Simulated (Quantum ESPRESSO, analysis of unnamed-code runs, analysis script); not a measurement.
# Na_Zn in ZnO (P6_3mc): levels and formation energies (Quantum ESPRESSO)

Aim: transition levels and formation energies of Na_Zn in ZnO (P6_3mc), from a cell of 72 host atoms with 1 Zn taken out and 1 Na put in.

Main program and level: Quantum ESPRESSO 7.5; Quantum ESPRESSO plane-wave DFT, PBEsol, GBRV 1.5 PBEsol potentials.

### 1. Starting point

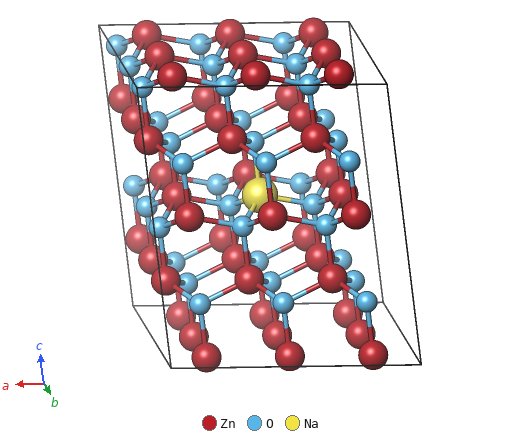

Start, viewed from a free direction; zinc red, oxygen blue, sodium yellow. Some periodic images of atoms are drawn too.

The cell holds 72 atoms: 35 Zn, 36 O and 1 Na. Cell: a = 9.709 Å, b = 9.709 Å, c = 10.443 Å, α = 90.0°, β = 90.0°, γ = 120.0°. It derives from ZnO (space group P6_3mc). Nearest the centre at fractional (0.444, 0.556, 0.500): Na38 at 0.00 Å, O43 at 1.97 Å, O11 at 1.97 Å, O35 at 1.97 Å, O40 at 1.98 Å, Zn41 at 3.21 Å, Zn45 at 3.21 Å, Zn9 at 3.21 Å.

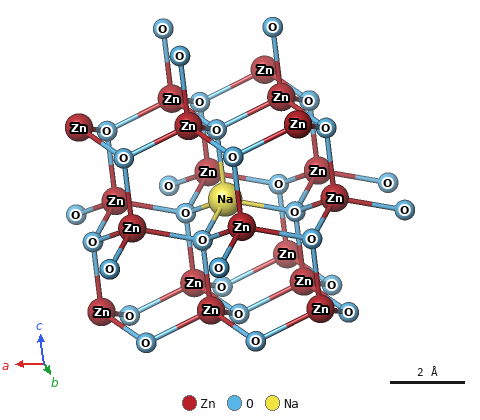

The atoms within 5 Å of the centre.

Structure file:

```
CELL_PARAMETERS angstrom
9.70866 0.00000 0.00000
-4.85433 8.40794 0.00000
0.00000 0.00000 10.44306
ATOMIC_POSITIONS crystal
Zn 0.22222 0.11111 0.25030
Zn 0.11111 0.22222 0.00030
O 0.22222 0.11111 0.43986
O 0.11111 0.22222 0.18986
Zn 0.22222 0.11111 0.75030
Zn 0.11111 0.22222 0.50030
O 0.22222 0.11111 0.93986
O 0.11111 0.22222 0.68986
Zn 0.22222 0.44444 0.25030
Zn 0.11111 0.55556 0.00030
O 0.22222 0.44444 0.43986
O 0.11111 0.55556 0.18986
Zn 0.22222 0.44444 0.75030
Zn 0.11111 0.55556 0.50030
O 0.22222 0.44444 0.93986
O 0.11111 0.55556 0.68986
Zn 0.22222 0.77778 0.25030
Zn 0.11111 0.88889 0.00030
O 0.22222 0.77778 0.43986
O 0.11111 0.88889 0.18986
Zn 0.22222 0.77778 0.75030
Zn 0.11111 0.88889 0.50030
O 0.22222 0.77778 0.93986
O 0.11111 0.88889 0.68986
Zn 0.55556 0.11111 0.25030
Zn 0.44444 0.22222 0.00030
O 0.55556 0.11111 0.43986
O 0.44444 0.22222 0.18986
Zn 0.55556 0.11111 0.75030
Zn 0.44444 0.22222 0.50030
O 0.55556 0.11111 0.93986
O 0.44444 0.22222 0.68986
Zn 0.55556 0.44444 0.25030
Zn 0.44444 0.55556 0.00030
O 0.55556 0.44444 0.43986
O 0.44444 0.55556 0.18986
Zn 0.55556 0.44444 0.75030
Na 0.44444 0.55556 0.50030
O 0.55556 0.44444 0.93986
O 0.44444 0.55556 0.68986
Zn 0.55556 0.77778 0.25030
Zn 0.44444 0.88889 0.00030
O 0.55556 0.77778 0.43986
O 0.44444 0.88889 0.18986
Zn 0.55556 0.77778 0.75030
Zn 0.44444 0.88889 0.50030
O 0.55556 0.77778 0.93986
O 0.44444 0.88889 0.68986
Zn 0.88889 0.11111 0.25030
Zn 0.77778 0.22222 0.00030
O 0.88889 0.11111 0.43986
O 0.77778 0.22222 0.18986
Zn 0.88889 0.11111 0.75030
Zn 0.77778 0.22222 0.50030
O 0.88889 0.11111 0.93986
O 0.77778 0.22222 0.68986
Zn 0.88889 0.44444 0.25030
Zn 0.77778 0.55556 0.00030
O 0.88889 0.44444 0.43986
O 0.77778 0.55556 0.18986
Zn 0.88889 0.44444 0.75030
Zn 0.77778 0.55556 0.50030
O 0.88889 0.44444 0.93986
O 0.77778 0.55556 0.68986
Zn 0.88889 0.77778 0.25030
Zn 0.77778 0.88889 0.00030
O 0.88889 0.77778 0.43986
O 0.77778 0.88889 0.18986
Zn 0.88889 0.77778 0.75030
Zn 0.77778 0.88889 0.50030
O 0.88889 0.77778 0.93986
O 0.77778 0.88889 0.68986
```

Known beforehand: the electronic dielectric constant, (6.13, 6.13, 5.77) along x, y and z, and the static one, (11.05, 11.05, 11.43) along x, y and z, from a response run on this crystal (DFPT, PBEsol, ph.x of Quantum ESPRESSO) at that run's own cell.

The cell's shortest repeat is 9.7 Å.

### 2. Quantum ESPRESSO: the charge states

Each charge needs its own total energy at its own relaxed structure. These runs start from structures relaxed at a lower cutoff in the same cell. A uniform background keeps charged cells neutral.

Method: Quantum ESPRESSO plane-wave DFT, PBEsol, GBRV 1.5 PBEsol potentials. One state in full; the table below says how the others differ.

Contents of pw.in:

```
&CONTROL
  calculation = 'relax'
  prefix = 'pwscf'
  outdir = './tmp'
  pseudo_dir = './pseudo'
  tprnfor = .true.
  disk_io = 'low'
  nstep = 70
  forc_conv_thr = 0.00097
  etot_conv_thr = 0.0001
/
&SYSTEM
  ibrav = 0
  nat = 72
  ntyp = 3
  ecutwfc = 40
  ecutrho = 324
  nbnd = 467
  occupations = 'fixed'
  tot_charge = -1
  nosym = .true.
/
&ELECTRONS
  conv_thr = 7d-08
  electron_maxstep = 100
  mixing_beta = 0.5
/
&IONS
  ion_dynamics = 'bfgs'
/
ATOMIC_SPECIES
Zn    65.3800 zn_pbesol_v1.uspp.F.UPF
O     15.9990 o_pbesol_v1.2.uspp.F.UPF
Na    22.9898 na_pbesol_v1.5.uspp.F.UPF
CELL_PARAMETERS angstrom
   9.7086586227    0.0000000000    0.0000000000
  -4.8543293115    8.4079449831    0.0000000000
   0.0000000000    0.0000000000   10.4430561524
ATOMIC_POSITIONS crystal
Zn     0.2227233034    0.1114298630    0.2514878029
Zn     0.1104990323    0.2214559329    0.0003022820
[... 6 atom lines left out ...]
Zn     0.2217867365    0.4437507969    0.2495783317
[... 1 atom line left out ...]
O      0.2009903019    0.4338197926    0.4329042137
[... 1 atom line left out ...]
Zn     0.2222458165    0.4450411980    0.7516490343
[... 19 atom lines left out ...]
Zn     0.5564668393    0.4436750564    0.2495480587
[... 1 atom line left out ...]
O      0.5663836660    0.4333305350    0.4329970676
[... 1 atom line left out ...]
Zn     0.5557286833    0.4446294635    0.7517810578
Na     0.4448959317    0.5552949197    0.5004995410
[... 1 atom line left out ...]
O      0.4446616252    0.5558760165    0.7106529990
Zn     0.5566915989    0.7790040218    0.2497496651
[... 1 atom line left out ...]
O      0.5661358078    0.7992159812    0.4331569350
[... 1 atom line left out ...]
Zn     0.5558932466    0.7783692649    0.7517275021
Zn     0.4442826141    0.8882644291    0.4996133862
[... 25 atom lines left out ...]
O      0.7788192882    0.8895948996    0.6911588270
K_POINTS crystal
1
0.25 0.25 0.25 1.0
```

Contents of pp_potential.in:

```
&INPUTPP
  prefix = 'pwscf'
  outdir = './tmp'
  filplot = 'potential.dat'
  plot_num = 11
/
&PLOT
  nfile = 1
  filepp(1) = 'potential.dat'
  iflag = 3
  output_format = 6
  fileout = 'potential.cube'
/
```

Command:

```bash
> OMP_NUM_THREADS=1 mpirun -n 4 pw.x -in pw.in > pw.out
> OMP_NUM_THREADS=1 mpirun -n 4 pp.x -in pp_potential.in > pp_potential.out
```

The log of the run:

```text
[shortened: banners, details of potentials and solvers, and blank lines are left out]
     one sub-group per band group will be used
     scalapack distributed-memory algorithm (size of sub-group:  2*  2 procs)
     bravais-lattice index     =            0
     lattice parameter (alat)  =      18.3467  a.u.
     unit-cell volume          =    5752.7209 (a.u.)^3
     number of atoms/cell      =           72
     number of atomic types    =            3
     number of electrons       =       926.00
     number of Kohn-Sham states=          467
     kinetic-energy cutoff     =      40.0000  Ry
     charge density cutoff     =     324.0000  Ry
     scf convergence threshold =      7.0E-08
     mixing beta               =       0.5000
     number of iterations used =            8  plain     mixing
     energy convergence thresh.=      1.0E-04
     force convergence thresh. =      9.7E-04
     Exchange-correlation= SLA  PW   PSX  PSC
                           (   1   4  10   8   0   0   0)
     nstep                     =           70
     crystal axes: (cart. coord. in units of alat)
               a(1) = (   1.000000   0.000000   0.000000 )
               a(2) = (  -0.500000   0.866025   0.000000 )
               a(3) = (   0.000000   0.000000   1.075644 )
     PseudoPot. # 1 for Zn read from file:
     zn_pbesol_v1.uspp.F.UPF
     Pseudo is Ultrasoft, Zval = 20.0
[...]
PseudoPot. # 2 for O  read from file:
     o_pbesol_v1.2.uspp.F.UPF
     Pseudo is Ultrasoft + core correction, Zval =  6.0
[...]
PseudoPot. # 3 for Na read from file:
     na_pbesol_v1.5.uspp.F.UPF
     Pseudo is Ultrasoft, Zval =  9.0
[...]
total energy              =  -17400.52790240 Ry
     estimated scf accuracy    <       0.00000024 Ry
     iteration # 12     ecut=    40.00 Ry     beta= 0.50
[...]
k = 0.2500 0.4330 0.2324 ( 24573 PWs)   bands (ev):
[...]
highest occupied, lowest unoccupied level (ev):     8.5077   10.7974
!    total energy              =  -17400.52790246 Ry
     estimated scf accuracy    <          9.9E-09 Ry
[...]
convergence has been achieved in  12 iterations
     Forces acting on atoms (cartesian axes, Ry/au):
     atom    1 type  1   force =     0.00005511   -0.00036865    0.00001583
[...]
Total force =     0.007951     Total SCF correction =     0.000406
[...]
number of scf cycles    =   1
     number of bfgs steps    =   0
     energy             new  =  -17400.5279024576 Ry
     new trust radius        =       0.0020757498 bohr
[...]
ATOMIC_POSITIONS (crystal)
Zn               0.2227147061        0.1114066613        0.2514886050
[...]
Self-consistent Calculation
[...]
k = 0.2500 0.4330 0.2324 ( 24573 PWs)   bands (ev):
[...]
highest occupied, lowest unoccupied level (ev):     8.5110   10.7965
!    total energy              =  -17400.52799394 Ry
[...]
convergence has been achieved in   7 iterations
     Forces acting on atoms (cartesian axes, Ry/au):
     atom    1 type  1   force =     0.00008290    0.00001579    0.00012282
[...]
Total force =     0.003888     Total SCF correction =     0.000029
[...]
bfgs converged in   3 scf cycles and   2 bfgs steps
[...]
End of BFGS Geometry Optimization
     Final energy             =  -17400.5279939387 Ry
[...]
ATOMIC_POSITIONS (crystal)
Zn               0.2227105271        0.1113901931        0.2514952421
[...]
JOB DONE.
```

Wall time 14 min (4 MPI ranks of Arm Neoverse V1, shared host); peak memory 3.5 GiB.

The runs, on 4 MPI ranks of Arm Neoverse V1, shared host:

```csv
charge,moment held (μB),k-points,occupations,outcome,force calls,largest force component (eV/Å),time
−1,no spin,"one point at (¼, ¼, ¼)",fixed,converged,3,0.020,14 min
0,1,"one point at (¼, ¼, ¼)",fixed,converged,3,0.025,32 min
```

### 3. Corrections and levels

A charged cell interacts with its periodic copies and the background. The energy of a point charge, screened by the host's static dielectric constant, removes the leading part. The potential at far atoms (Gaussian weight of 0.7 Å), less the host's and less the model's, gives a shift, which enters times the charge.

The host is the defect-free supercell at the same k-points; band edges come from the unit cell, dense mesh. Chemical potentials: Na (bcc), O (O2 molecule) and Zn (hcp), in the same program.

Quantum ESPRESSO, by state, in eV:

```csv
charge,moment (μB),"energy over the host, electrons at the valence top",point-charge term,shift at far sites,its spread,correction
−1,0,4982.06,0.193,-0.149,0.032,0.343
0,1,4982.34,0.000,-0.203,0.026,0.000
```

Potentials at atomic sites for charge −1, some of the atoms:

```csv
atom,"distance from the model charge, at the starting site (Å)",potential less the host's (eV),point-charge model (eV)
O11,2.164,1.239,0.223
Zn41,3.221,-0.023,0.042
Zn46,3.232,-0.053,0.052
Zn70,3.237,-0.056,0.051
O19,3.801,-0.161,0.006
O72,3.806,-0.188,-0.004
Zn5,4.553,-0.259,-0.046
O68,4.604,-0.156,-0.052
O51,4.984,-0.141,-0.024
Zn49,5.579,-0.178,-0.061
Zn29,5.587,-0.258,-0.061
O71,5.921,-0.256,-0.088
Zn2,6.147,-0.243,-0.085
O52,6.472,-0.177,-0.081
Zn50,7.653,-0.268,-0.101
```

Levels between the charges obtained, the lowest state of each, in eV from the valence top:

```csv
level,corrected,uncorrected
(0/−1),0.062,-0.281
```

Limit set by the element alone; other compounds of these elements are not counted. Chemical potentials from the elements' reference states: O 0.00 eV, Zn -2.95 eV, Na 0.00 eV. Formation energies (O-rich), with the Fermi level at the valence top and at the conduction bottom (gap 0.72 eV):

```csv
charge,at valence top (eV),at conduction bottom (eV),correction included (eV)
0,-1.33,-1.33,0.00
−1,-1.27,-1.99,0.34
```

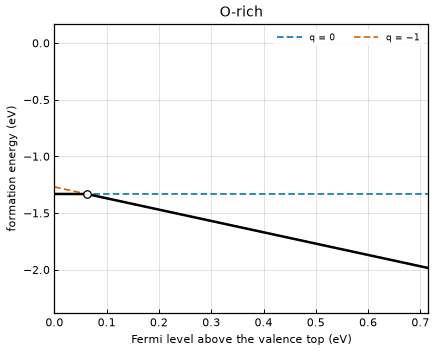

Formation energy against Fermi level; the thick line follows the lowest charge state and circles mark the transition levels.

Limit set by the element alone; other compounds of these elements are not counted. Chemical potentials from the elements' reference states: Zn 0.00 eV, O -2.95 eV, Na 0.00 eV. Formation energy by charge state (Zn-rich; gap 0.72 eV):

```csv
charge,at valence top (eV),at conduction bottom (eV),correction included (eV)
0,1.62,1.62,0.00
−1,1.68,0.96,0.34
```

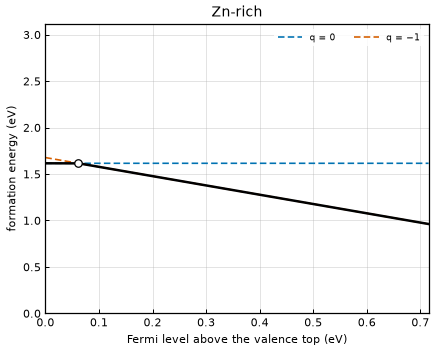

Formation energy against Fermi level; the thick line follows the lowest charge state and circles mark the transition levels.

### 4. Results

| Quantity | Value |
| --- | --- |
| gap of the host | 0.72 eV |
| formation energy at charge minus 1, Fermi level at the valence top, the exchanged atoms from their elements | 1.68 eV |

In words: With Quantum ESPRESSO, Na_Zn has (0/−1) at 0.06 eV from the valence top, in doubt (see the remarks), in a gap of 0.72 eV (charges −1 to 0 were run). The largest correction, 0.343 eV at charge −1, is 0.193 eV from the point charge and 0.149 eV from the shift. (0/−1) stands at 0.06 eV corrected and at -0.08 eV with the shift of the neutral cell alone; the second value is within 0.14 eV of a band edge or past it. The correction assumes a bound carrier. (0/−1) lies within 0.14 eV of a band edge, inside the error of the method. At charge 0 the farther half of the atoms holds 40 % of the site moments, so the unpaired carrier is spread over the cell. At charge 0 the lowest empty level stands within 0.1 eV of the host's valence top or under it, so that hole isn't clearly bound. Under O-rich conditions the lowest formation energy of the charges run is negative for Fermi levels from 0.00 to 0.72 eV. The foreign element is taken from its own standard phase; compounds that it forms with the host's elements would lower its chemical potential, for oxides and fluorides by several eV, and raise these energies as much. Where the chemical potentials rest on the O2 molecule, as in the limit rich in that element, it is taken at 0 K, with no correction of the binding and no zero-point energy. Limits: one k-point off the zone centre stands for the whole zone; the host was not tested for a distortion of lower energy; PBEsol makes the gap too small and tends to spread out bound carriers.

[Logs are printed without paths, hosts, clocks, repeated set-up lines and the standing remarks that a program may print on its own settings, such as how far it seeks lower states.]

[Hosts, paths, dates, database ids (printed as entryN), source tags and the programs' standing remarks are cut or masked in the printed files.]

[Where a table of states has a column of steps, it counts the stored structures, which are thinned; the runs took as many ionic steps or more.]

[For some hosts the program warned that the k-mesh of the response run may be too coarse for force constants and the static dielectric constant; such warnings are not shown here.]
